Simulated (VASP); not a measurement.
# Core-hole spectrum of CdSe, part 5 of 5

Wanted: the near-edge structure of CdSe. The cell has space group F-43m, a computed entry that need not be the common form of this compound. The start is a computed cell from the Materials Project.

VASP 6.6.1, plane waves and PAW; the level of theory is named at each step.

So far. Step 3 (L2,3 edge, Wyckoff site Cd a, full hole, excited …): The smoothed xx curve reaches a tenth of its top at about 3534 eV. Step 4 (L2,3 edge, Wyckoff site Cd a, full hole): The smoothed xx curve reaches a tenth of its top at about 3534 eV.

## (5) L2,3 edge, one more run, job XAS

This step: supercell core-hole method, PBE; plane waves and PAW (Cd, Se) (VASP 6.6.1).

System of this step: CdSe. The structure is cubic, space group F-43m (No. 216). Conventional cell: a = 6.141 Å, b = 6.141 Å, c = 6.141 Å, α = 90.00°, β = 90.00°, γ = 90.00°. Nearest to Cd lie 4 Se at 2.66 Å. Se has 4 Cd at 2.66 Å nearest. Farther neighbours and most contacts between anions are not listed.

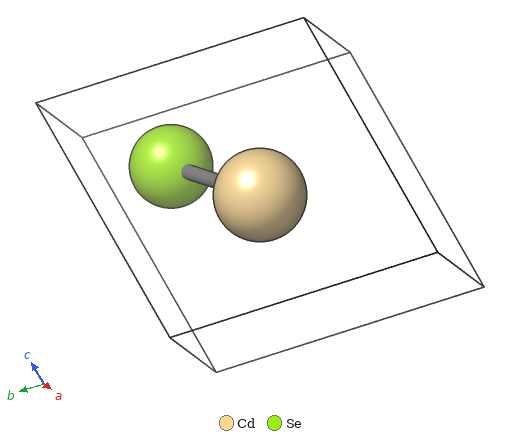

The cell of this step (cadmium orange, selenium green).

A run with a slip in its input follows, to show how it looks in the output.

The input, INCAR:

```
SYSTEM = CdSe
PREC = Accurate
ENCUT = 400
EDIFF = 1E-06
NELM = 60
ISMEAR = 0
SIGMA = 0.05
LREAL = .FALSE.
ALGO = Normal
GGA = PE
NBANDS = 56
LWAVE = .FALSE.
LCHARG = .FALSE.
KPAR = 8
ICORELEVEL = 2
CLNT = 1
CLN = 2
CLL = 1
CLZ = 1
CH_LSPEC = .TRUE.
CH_NEDOS = 1500
CH_SIGMA = 0.5
```

The input, POSCAR:

```
CdSe
1.0
    0.0000000000      3.0702711986      3.0702711986
    3.0702711986      0.0000000000      3.0702711986
    3.0702711986      3.0702711986      0.0000000000
Cd Se
1 1
Direct
    0.0000000000      0.0000000000      0.0000000000
    0.2500000000      0.2500000000      0.2500000000
```

The input, KPOINTS:

```
Automatic mesh
0
Gamma
6 6 6
0 0 0
```

PAW data sets: Cd and Se (PBE family, release 64).

Command:

```bash
$ mpirun -np 8 vasp_std
```

The program printed:

```text
[banner, memory and clock lines left out]
running    8 mpi-ranks, on    1 nodes
 distrk:  each k-point on    1 cores,    8 groups
 distr:  one band on    1 cores,    1 groups

 POSCAR found type information on POSCAR CdSe
 POSCAR found :  2 types and       2 ions
 [... a notice as in an earlier step ...]

 LDA part: xc-table for (Slater+PW92), standard interpolation
 POSCAR, INCAR and KPOINTS ok, starting setup
 FFT: planning ... GRIDC
 FFT: planning ... GRID_SOFT
 FFT: planning ... GRID
 WAVECAR not read
 entering main loop
       N       E                     dE             d eps       ncg     rms          rms(c)
DAV:   1     0.392046406543E+02    0.39205E+02   -0.61019E+03  1848   0.244E+02
DAV:   2    -0.102959471076E+03   -0.14216E+03   -0.13379E+03  2024   0.111E+02
DAV:   3    -0.110905955894E+03   -0.79465E+01   -0.78499E+01  2216   0.257E+01
DAV:   4    -0.110936270230E+03   -0.30314E-01   -0.30307E-01  2120   0.159E+00
DAV:   5    -0.110936342276E+03   -0.72045E-04   -0.72043E-04  2120   0.730E-02    0.115E+02
DAV:   6    -0.108854875569E+03    0.20815E+01   -0.12010E+00  2168   0.500E+00    0.417E+01
DAV:   7    -0.108492432699E+03    0.36244E+00   -0.49894E-01  2280   0.314E+00    0.219E+00
DAV:   8    -0.108484295426E+03    0.81373E-02   -0.11103E-02  2064   0.298E-01    0.473E-01
DAV:   9    -0.108483515349E+03    0.78008E-03   -0.64970E-04  2272   0.649E-02    0.177E-01
DAV:  10    -0.108483503923E+03    0.11426E-04   -0.26105E-05  2080   0.968E-03    0.542E-02
DAV:  11    -0.108483504080E+03   -0.15729E-06   -0.10020E-05  2136   0.984E-03    0.123E-02
DAV:  12    -0.108483504271E+03   -0.19090E-06   -0.28378E-07  2016   0.160E-03
   1 F= -.10848350E+03 E0= -.10848179E+03  d E =-.342228E-02
 Starting Core_Hole_Spec
 Ending Core_Hole_Spec
```

Run time: 6.4 s. Hardware: 8 MPI ranks of AMD EPYC 7R43, shared host; peak memory 1.2 GiB; 45 s of CPU time.

OUTCAR, selected parts (step 5):

```text
   k-points           NKPTS =     16   k-points in BZ     NKDIM =     16   number of bands    NBANDS=     56

   ENCUT  =  400.0 eV  29.40 Ry    5.42 a.u.   7.08  7.08  7.08*2*pi/ulx,y,z

   NELECT =      19.0000    total number of electrons

 the core state eigenenergies are
   1-  1s -26764.9862  2s  -4085.5650  2p  -3696.5631  3s   -783.7615  3p   -652.5744
       3d   -449.0942  4s   -113.2956  4p    -72.9178
   2-  1s -12495.3348  2s  -1598.8933  2p  -1405.2364  3s   -205.6518  3p   -145.1259
       3d    -45.3216

 E-fermi :   3.2254

 k-point     1 :       0.0000    0.0000    0.0000
  band No.  band energies     occupation
    ...
      6     -11.6933      2.00000
      7       0.2659      2.00000
      8       0.2659      2.00000
      9       0.2659      2.00000
     10       0.3038      2.00000
     11       5.6920      0.00000
     12       5.6920      0.00000
     13       5.6921      0.00000
     14       9.4076      0.00000
     15      11.1134      0.00000
    ...

  Total        3.6202674      3.6202674      3.6202674     -0.0000000      0.0000000      0.0000000
  in kB      100.2053756    100.2053756    100.2053756     -0.0000000      0.0000000      0.0000000
  external PRESSURE =     100.2053756 kB  Pullay stress =       0.0000000 kB

 POSITION                                       TOTAL-FORCE (eV/Angst)
 -----------------------------------------------------------------------------------
      0.00000      0.00000      0.00000        -0.000000     -0.000000     -0.000000
      1.53514      1.53514      1.53514         0.000000      0.000000      0.000000
 -----------------------------------------------------------------------------------
    total drift:                               -0.000002     -0.000002     -0.000002

  FREE ENERGIE OF THE ION-ELECTRON SYSTEM (eV)
  ---------------------------------------------------
  free  energy   TOTEN  =      -108.4835042712 eV

  energy  without entropy=     -108.4800819907  energy(sigma->0) =     -108.48179313

[... 1 part as in an earlier step ...]

[... 12 further parts left out ...]
```

Convergence was reached, but on settings outside the sound range, so the numbers are no properties of the crystal.

The fault in the input: cell far too small for the hole. 

## (6) Summary

This step: supercell core-hole method, PBE; plane waves and PAW (VASP 6.6.1).

Derived from the runs above.

Core-hole runs:

```
site                              hole  cost (core minutes)
Cd a  full hole, excited electron kept                317.8
Cd a                         full hole                321.2
```

## (7) Outcome

| Quantity | Value |
| --- | --- |
| L2,3 edge of Cd a, full hole, excited electron kept | xx reaches a tenth of its top at 3534.3 eV on the program's axis; share within the next 5 eV of the next 20 eV: 13 % |
| L2,3 edge of Cd a, full hole | xx reaches a tenth of its top at 3534.1 eV on the program's axis; share within the next 5 eV of the next 20 eV: 12 % |

In words: The Cd L2,3 edge, for light polarised along x, reaches a tenth of its top at 3534.3 eV on the program's axis. That mark passes over any weaker pre-edge, and only dipole transitions enter. The electron from the core stays in the cell and fills some of the lowest empty states. Whether the program still counts those as final states wasn't checked, so features at and just under the onset are in doubt. In the charged run (full hole) weight just under or at the onset may be a state bound to the hole or the highest filled band counted as a final state; this wasn't checked, so onset and share of that run are in doubt. Share of the first 20 eV of absorption that lies within 5 eV of the onset: 12 % with full hole and 13 % with full hole, excited electron kept. One site of the element was run (Wyckoff letter a). With 54 atoms and a 2×2×2 mesh the peak shapes still carry the imprint of the mesh. The fall at the high end is where NBANDS ends. The method knows neither the spin-orbit splitting of the core shell nor multiplets, so the measured edge has more structure; for so heavy an atom the two spin-orbit partners are separate edges, far apart. The other core electrons stay frozen, so neither the program's energy axis nor the change of TOTEN is an excitation energy; spectra are aligned at the onset when set beside measurement. Not tabulated here, as repeats of values shown or as unfit to read for their mesh, reference level or band range: gaps (L2,3 edge, supercell without a hole); core levels (L2,3 edge, L2,3 edge with a fault); pressures of a box with vacuum or a charge (L2,3 edge). The run with cell far too small for the hole isn't used: the holes of neighbouring cells overlap, and the excited electron stays in the cell.

[Lines on the potential files, build, host, timing and source positions are cut from VASP's logs without a mark.]

[Logs are printed without paths, hosts, clocks, repeated set-up lines and the standing remarks that a program may print on its own settings, such as how far it seeks lower states.]

[Hosts, paths, dates, database ids (printed as entryN), source tags and the programs' standing remarks are cut or masked in the printed files.]
